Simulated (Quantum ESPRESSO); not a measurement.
## Single-point calculation, with input and output: W

- system: W (1 atom in the cell)
- method: Kohn-Sham DFT of a periodic cell, PBE, PseudoDojo 0.4.1 SR PBEsol standard, no spin polarisation (Quantum ESPRESSO 7.5)

The structure derives from an entry of the Crystallography Open Database.

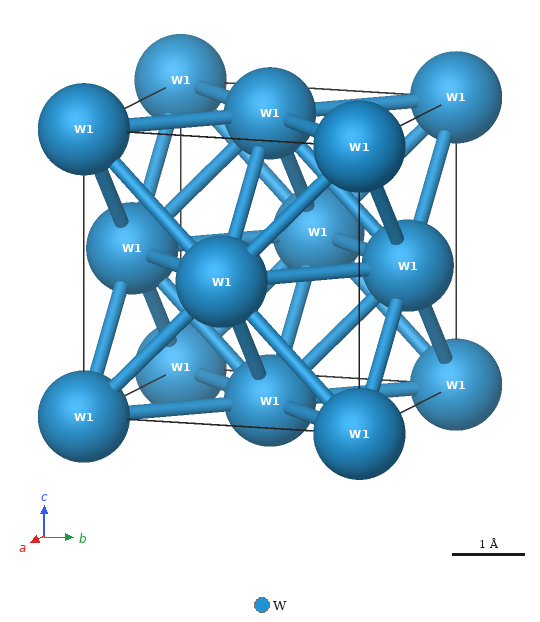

The input geometry (ball-and-stick view of the cell 4 times as large as that of the calculation, set on its symmetry axes, seen slightly off an axis; atoms are numbered from 1 in the order of the input).

## Input
```
&CONTROL
  calculation = 'scf'
  prefix = 'pwscf'
  outdir = './tmp'
  pseudo_dir = './pseudo'
  tprnfor = .true.
  tstress = .true.
  disk_io = 'nowf'
/
&SYSTEM
  ibrav = 0
  nat = 1
  ntyp = 1
  ecutwfc = 74
  nbnd = 13
  input_dft = 'pbe'
  occupations = 'smearing'
  smearing = 'fd'
  degauss = 0.00367493
/
&ELECTRONS
  conv_thr = 2d-10
  electron_maxstep = 120
  mixing_beta = 0.5
/
ATOMIC_SPECIES
W    183.8400 W.upf
CELL_PARAMETERS angstrom
   0.0000000000    2.0300000000    2.0300000000
   2.0300000000    0.0000000000    2.0300000000
   2.0300000000    2.0300000000    0.0000000000
ATOMIC_POSITIONS crystal
W      0.0000000000    0.0000000000    0.0000000000
K_POINTS automatic
8 8 8 0 0 0
```

Machine: 2 threads of Arm Neoverse V1, 24 GiB of memory available, shared host.

Launch command:
```bash
OMP_NUM_THREADS=2 pw.x -in pw.in > pw.out
```

## Log
```
This program is part of the open-source Quantum ESPRESSO suite
     for quantum simulation of materials; please cite
         "P. Giannozzi et al., J. Phys.:Condens. Matter 21 395502 (2009);
         "P. Giannozzi et al., J. Phys.:Condens. Matter 29 465901 (2017);
         "P. Giannozzi et al., J. Chem. Phys. 152 154105 (2020);
          URL
     in publications or presentations arising from this work. More details at

     IMPORTANT: XC functional enforced from input :
     Exchange-correlation= PBE
                           (   1   4   3   4   0   0   0)
     Any further DFT definition will be discarded
     Please, verify this is what you really want

     Message from routine setup:
     using ibrav=0 with symmetry is DISCOURAGED, use correct ibrav instead

     G-vector sticks info
     --------------------
     sticks:   dense  smooth     PW     G-vecs:    dense   smooth      PW
     Sum         595     595    187                 9721     9721    1687

     Using Slab Decomposition

     bravais-lattice index     =            0
     lattice parameter (alat)  =       5.4251  a.u.
     unit-cell volume          =     112.9054 (a.u.)^3
     number of atoms/cell      =            1
     number of atomic types    =            1
     number of electrons       =        14.00
     number of Kohn-Sham states=           13
     kinetic-energy cutoff     =      74.0000  Ry
     charge density cutoff     =     296.0000  Ry
     scf convergence threshold =      2.0E-10
     mixing beta               =       0.5000
     number of iterations used =            8  plain     mixing
     Exchange-correlation= PBE
                           (   1   4   3   4   0   0   0)

     celldm(1)=   5.425127  celldm(2)=   0.000000  celldm(3)=   0.000000
     celldm(4)=   0.000000  celldm(5)=   0.000000  celldm(6)=   0.000000

     crystal axes: (cart. coord. in units of alat)
               a(1) = (   0.000000   0.707107   0.707107 )
               a(2) = (   0.707107   0.000000   0.707107 )
               a(3) = (   0.707107   0.707107   0.000000 )

     reciprocal axes: (cart. coord. in units 2 pi/alat)
               b(1) = ( -0.707107  0.707107  0.707107 )
               b(2) = (  0.707107 -0.707107  0.707107 )
               b(3) = (  0.707107  0.707107 -0.707107 )

     PseudoPot. # 1 for W  read from file:
     W.upf
     Pseudo is Norm-conserving + core correction, Zval = 14.0
     Generated using ONCVPSP code by D. R. Hamann
     Using radial grid of 1396 points,  8 beta functions with:
                l(1) =   0
                l(2) =   0
                l(3) =   1
                l(4) =   1
                l(5) =   2
                l(6) =   2
                l(7) =   3
                l(8) =   3

     atomic species   valence    mass     pseudopotential
     W                14.00   183.84000     W ( 1.00)

     48 Sym. Ops., with inversion, found

   Cartesian axes

     site n.     atom                  positions (alat units)
         1        W      tau(   1) = (   0.0000000   0.0000000   0.0000000  )

     number of k points=    29  Fermi-Dirac smearing, width (Ry)=  0.0037
                       cart. coord. in units 2pi/alat
        k(    1) = (   0.0000000   0.0000000   0.0000000), wk =   0.0039062
        k(    2) = (   0.0883883   0.0883883  -0.0883883), wk =   0.0312500
        k(    3) = (   0.1767767   0.1767767  -0.1767767), wk =   0.0312500
        k(    4) = (   0.2651650   0.2651650  -0.2651650), wk =   0.0312500
        k(    5) = (  -0.3535534  -0.3535534   0.3535534), wk =   0.0156250
        k(    6) = (   0.1767767   0.0000000   0.0000000), wk =   0.0234375
        k(    7) = (   0.2651650   0.0883883  -0.0883883), wk =   0.0937500
        k(    8) = (   0.3535534   0.1767767  -0.1767767), wk =   0.0937500
        k(    9) = (  -0.2651650  -0.4419417   0.4419417), wk =   0.0937500
        k(   10) = (  -0.1767767  -0.3535534   0.3535534), wk =   0.0937500
        k(   11) = (  -0.0883883  -0.2651650   0.2651650), wk =   0.0937500
        k(   12) = (   0.0000000  -0.1767767   0.1767767), wk =   0.0468750
        k(   13) = (   0.3535534   0.0000000   0.0000000), wk =   0.0234375
        k(   14) = (   0.4419417   0.0883883  -0.0883883), wk =   0.0937500
        k(   15) = (  -0.1767767  -0.5303301   0.5303301), wk =   0.0937500
        k(   16) = (  -0.0883883  -0.4419417   0.4419417), wk =   0.0937500
        k(   17) = (   0.0000000  -0.3535534   0.3535534), wk =   0.0468750
        k(   18) = (   0.5303301  -0.0000000   0.0000000), wk =   0.0234375
        k(   19) = (  -0.0883883  -0.6187184   0.6187184), wk =   0.0937500
        k(   20) = (   0.0000000  -0.5303301   0.5303301), wk =   0.0468750
        k(   21) = (  -0.7071068   0.0000000   0.0000000), wk =   0.0117188
        k(   22) = (   0.3535534   0.1767767   0.0000000), wk =   0.0937500
        k(   23) = (  -0.2651650  -0.4419417   0.6187184), wk =   0.1875000
        k(   24) = (  -0.1767767  -0.3535534   0.5303301), wk =   0.0937500
        k(   25) = (  -0.1767767  -0.5303301   0.7071068), wk =   0.0937500
        k(   26) = (  -0.0883883  -0.4419417   0.6187184), wk =   0.1875000
        k(   27) = (   0.0000000  -0.3535534   0.5303301), wk =   0.0937500
        k(   28) = (  -0.7071068   0.1767767  -0.0000000), wk =   0.0468750
        k(   29) = (  -0.7071068   0.3535534   0.0000000), wk =   0.0234375

     Dense  grid:     9721 G-vectors     FFT dimensions: (  30,  30,  30)

     Initial potential from superposition of free atoms

     starting charge      13.9995, renormalised to      14.0000
     Starting wfcs are   10 randomized atomic wfcs +    3 random wfcs

     Self-consistent Calculation

     iteration #  1     ecut=    74.00 Ry     beta= 0.50
     Davidson diagonalization with overlap
     ethr =  1.00E-02,  avg # of iterations =  5.0

     Threshold (ethr) on eigenvalues was too large:
     Diagonalizing with lowered threshold

     Davidson diagonalization with overlap
     ethr =  2.30E-04,  avg # of iterations =  2.2

     total energy              =    -151.87576812 Ry
     estimated scf accuracy    <       0.03303417 Ry

     iteration #  2     ecut=    74.00 Ry     beta= 0.50
     Davidson diagonalization with overlap
     ethr =  2.36E-04,  avg # of iterations =  1.9

     total energy              =    -151.87854184 Ry
     estimated scf accuracy    <       0.00258456 Ry

     iteration #  3     ecut=    74.00 Ry     beta= 0.50
     Davidson diagonalization with overlap
     ethr =  1.85E-05,  avg # of iterations =  2.9

     total energy              =    -151.87873884 Ry
     estimated scf accuracy    <       0.00021785 Ry

     iteration #  4     ecut=    74.00 Ry     beta= 0.50
     Davidson diagonalization with overlap
     ethr =  1.56E-06,  avg # of iterations =  3.0

     total energy              =    -151.87875079 Ry
     estimated scf accuracy    <       0.00000100 Ry

     iteration #  5     ecut=    74.00 Ry     beta= 0.50
     Davidson diagonalization with overlap
     ethr =  7.14E-09,  avg # of iterations =  3.7

     total energy              =    -151.87875196 Ry
     estimated scf accuracy    <       0.00000021 Ry

     iteration #  6     ecut=    74.00 Ry     beta= 0.50
     Davidson diagonalization with overlap
     ethr =  1.47E-09,  avg # of iterations =  2.0

     total energy              =    -151.87875200 Ry
     estimated scf accuracy    <          2.6E-09 Ry

     iteration #  7     ecut=    74.00 Ry     beta= 0.50
     Davidson diagonalization with overlap
     ethr =  1.88E-11,  avg # of iterations =  2.8

     total energy              =    -151.87875200 Ry
     estimated scf accuracy    <          4.2E-10 Ry

     iteration #  8     ecut=    74.00 Ry     beta= 0.50
     Davidson diagonalization with overlap
     ethr =  3.00E-12,  avg # of iterations =  2.0

     End of self-consistent calculation

          k = 0.0000 0.0000 0.0000 (  1243 PWs)   bands (ev):

   -53.1951 -16.7829 -16.7829 -16.7829  11.8147  20.1647  20.1647  20.1647
    23.1985  23.1985  33.4764  38.5609  38.5609

          k = 0.0884 0.0884-0.0884 (  1224 PWs)   bands (ev):

   -53.1811 -16.9470 -16.8041 -16.8041  12.4624  19.7166  20.4389  20.4389
    22.9851  22.9851  34.6627  36.5195  39.7583

          k = 0.1768 0.1768-0.1768 (  1227 PWs)   bands (ev):

   -53.1473 -17.3302 -16.8550 -16.8550  13.9981  19.1818  20.5945  20.5945
    23.2930  23.2930  33.6611  37.2365  42.8469

          k = 0.2652 0.2652-0.2652 (  1209 PWs)   bands (ev):

   -53.1133 -17.6963 -16.9052 -16.9052  15.0604  20.0594  20.1758  20.1758
    24.7127  24.7127  31.8146  34.8189  40.9051

          k =-0.3536-0.3536 0.3536 (  1194 PWs)   bands (ev):

   -53.0992 -17.8435 -16.9258 -16.9258  15.2149  19.9543  19.9543  21.2711
    25.5957  25.5957  30.6714  33.1061  39.0741

          k = 0.1768 0.0000 0.0000 (  1219 PWs)   bands (ev):

   -53.1765 -16.9426 -16.8404 -16.8404  12.6809  19.3734  20.6965  20.6965
    22.2120  23.4931  35.1657  37.4609  39.0904

          k = 0.2652 0.0884-0.0884 (  1225 PWs)   bands (ev):

   -53.1493 -17.2262 -16.9017 -16.8857  13.9702  18.7126  20.6443  21.1362
    22.2585  23.9046  35.4355  37.4640  40.2222

          k = 0.3536 0.1768-0.1768 (  1205 PWs)   bands (ev):

   -53.1154 -17.5760 -16.9563 -16.9517  15.3705  18.8583  19.8203  20.8997
    24.1521  25.0513  33.0376  36.2070  39.8031

          k =-0.2652-0.4419 0.4419 (  1209 PWs)   bands (ev):

   -53.0946 -17.7793 -17.0231 -16.9619  15.7644  19.1717  20.4526  20.5149
    25.6514  26.3294  30.4242  34.4863  38.7188

          k =-0.1768-0.3536 0.3536 (  1204 PWs)   bands (ev):

   -53.0993 -17.7310 -17.0447 -16.9264  15.7591  19.3738  20.0920  20.5014
    24.4689  26.5901  31.2910  34.8313  38.3703

          k =-0.0884-0.2652 0.2652 (  1222 PWs)   bands (ev):

   -53.1267 -17.4624 -17.0022 -16.8656  15.0414  18.8640  20.0724  20.9382
    22.6598  25.1487  33.8541  37.2338  39.7756

          k = 0.0000-0.1768 0.1768 (  1229 PWs)   bands (ev):

   -53.1606 -17.1357 -16.9034 -16.8147  13.4491  19.1344  20.6100  20.9154
    22.1510  23.6688  35.6160  36.3683  39.5486

          k = 0.3536 0.0000 0.0000 (  1243 PWs)   bands (ev):

   -53.1315 -17.3070 -16.9775 -16.9775  14.7172  17.8867  20.6002  22.2444
    22.2444  24.2663  37.8323  38.6066  38.6066

          k = 0.4419 0.0884-0.0884 (  1223 PWs)   bands (ev):

   -53.1043 -17.5279 -17.0702 -17.0377  15.7707  17.4883  19.9914  22.5680
    24.1933  25.2163  34.6520  37.2487  37.7707

          k =-0.1768-0.5303 0.5303 (  1217 PWs)   bands (ev):

   -53.0835 -17.6637 -17.2081 -17.0479  16.4688  17.8663  19.7597  22.1011
    25.7991  27.3294  30.3305  36.4446  36.9892

          k =-0.0884-0.4419 0.4419 (  1206 PWs)   bands (ev):

   -53.0815 -17.6363 -17.3129 -17.0024  16.9897  18.1757  19.6130  21.7232
    24.5612  27.6413  31.2377  35.4406  38.1241

          k = 0.0000-0.3536 0.3536 (  1203 PWs)   bands (ev):

   -53.0994 -17.5494 -17.2328 -16.9270  16.6854  18.6648  18.9232  21.5637
    22.9089  27.1085  33.1434  36.6781  37.3031

          k = 0.5303-0.0000 0.0000 (  1218 PWs)   bands (ev):

   -53.0864 -17.6447 -17.1122 -17.1122  15.5954  16.7337  21.5957  24.5782
    24.5782  25.1530  34.7491  34.7491  36.5159

          k =-0.0884-0.6187 0.6187 (  1213 PWs)   bands (ev):

   -53.0723 -17.7096 -17.2169 -17.1326  15.7958  16.7382  21.7529  24.3156
    25.9950  27.2116  31.0020  34.0614  35.2158

          k = 0.0000-0.5303 0.5303 (  1214 PWs)   bands (ev):

   -53.0703 -17.6097 -17.4005 -17.0876  16.4799  17.4988  20.5540  23.2666
    25.2256  28.1884  30.7929  34.1243  36.4265

          k =-0.7071 0.0000 0.0000 (  1234 PWs)   bands (ev):

   -53.0677 -17.7776 -17.1673 -17.1673  15.3703  16.3174  23.6281  25.5646
    26.2997  26.2997  32.2443  32.2443  33.2453

          k = 0.3536 0.1768 0.0000 (  1222 PWs)   bands (ev):

   -53.1221 -17.4202 -17.0532 -16.9214  15.3380  18.1791  19.7910  22.1783
    22.2964  25.2404  35.1499  38.4116  38.4440

          k =-0.2652-0.4419 0.6187 (  1217 PWs)   bands (ev):

   -53.0947 -17.6164 -17.1709 -16.9825  16.5429  18.4201  19.0379  21.7138
    24.1413  27.0119  32.1762  36.6599  36.9741

          k =-0.1768-0.3536 0.5303 (  1208 PWs)   bands (ev):

   -53.0834 -17.7000 -17.2079 -17.0155  16.7630  18.2301  19.7973  21.3984
    25.1042  28.3371  29.6272  36.1692  37.2453

          k =-0.1768-0.5303 0.7071 (  1210 PWs)   bands (ev):

   -53.0836 -17.6247 -17.2002 -17.0913  16.3318  17.2841  19.9340  23.5877
    24.5939  27.0482  32.6167  34.6082  37.0992

          k =-0.0884-0.4419 0.6187 (  1208 PWs)   bands (ev):

   -53.0722 -17.6021 -17.3576 -17.1154  16.9028  17.7730  19.6063  22.6322
    25.4903  29.4389  29.8587  34.2881  36.2043

          k = 0.0000-0.3536 0.5303 (  1207 PWs)   bands (ev):

   -53.0768 -17.5473 -17.4079 -17.0607  17.6651  17.9384  18.7693  22.2562
    24.6942  27.9786  32.6956  33.4173  37.4138

          k =-0.7071 0.1768-0.0000 (  1200 PWs)   bands (ev):

   -53.0676 -17.6916 -17.2602 -17.1748  16.0652  16.9452  21.3636  23.8540
    26.3045  28.6539  30.8928  32.1553  35.1885

          k =-0.7071 0.3536 0.0000 (  1216 PWs)   bands (ev):

   -53.0675 -17.4793 -17.4793 -17.1824  17.0786  18.7261  18.7261  21.9630
    26.3092  30.6184  31.1736  31.1736  35.6782

     the Fermi energy is    20.6496 ev

!    total energy              =    -151.87875200 Ry
     estimated scf accuracy    <          4.8E-12 Ry
     smearing contrib. (-TS)   =      -0.00091902 Ry
     internal energy E=F+TS    =    -151.87783298 Ry

     The total energy is F=E-TS. E is the sum of the following terms:
     one-electron contribution =     -18.50979864 Ry
     hartree contribution      =      16.90589114 Ry
     xc contribution           =     -33.14681050 Ry
     ewald contribution        =    -117.12711499 Ry

     convergence has been achieved in   8 iterations

     Forces acting on atoms (cartesian axes, Ry/au):

     atom    1 type  1   force =     0.00000000    0.00000000    0.00000000

     Total force =     0.000000     Total SCF correction =     0.000000

     Computing stress (Cartesian axis) and pressure

          total   stress  (Ry/bohr**3)                   (kbar)     P=      -48.88
  -0.00033226   0.00000000   0.00000000          -48.88        0.00        0.00
   0.00000000  -0.00033226   0.00000000            0.00      -48.88        0.00
   0.00000000   0.00000000  -0.00033226            0.00        0.00      -48.88

=------------------------------------------------------------------------------=
   JOB DONE.
=------------------------------------------------------------------------------=
```

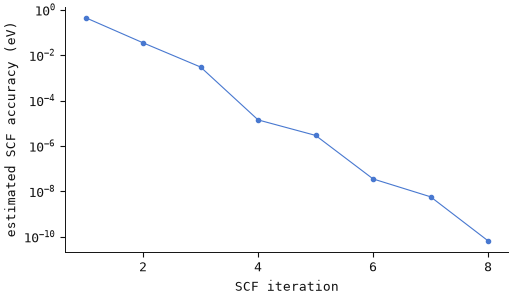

Convergence of the self-consistent field: estimated SCF accuracy against the iteration. The field takes 8 iterations in all.

## Summary

- outcome: converged
- space group (tolerance 0.01 Å): Fm-3m (225)
- electrons treated: 14
- free energy: −2066.4157 eV
- Fermi energy: 20.650 eV
- gap on the k-point mesh: none (metallic)
- pressure: −4.89 GPa
- largest force (length of the vector): under 0.001 eV/Å
- wall time: 17 s (CPU time 32 s)
- peak memory: 0.05 GiB

## Notes

The record of the run, not the program, notes: potentials made for another functional. Points of doubt noted for this run: coarse mesh; potentials made for another functional. Spin–orbit coupling is left out, which matters for W.
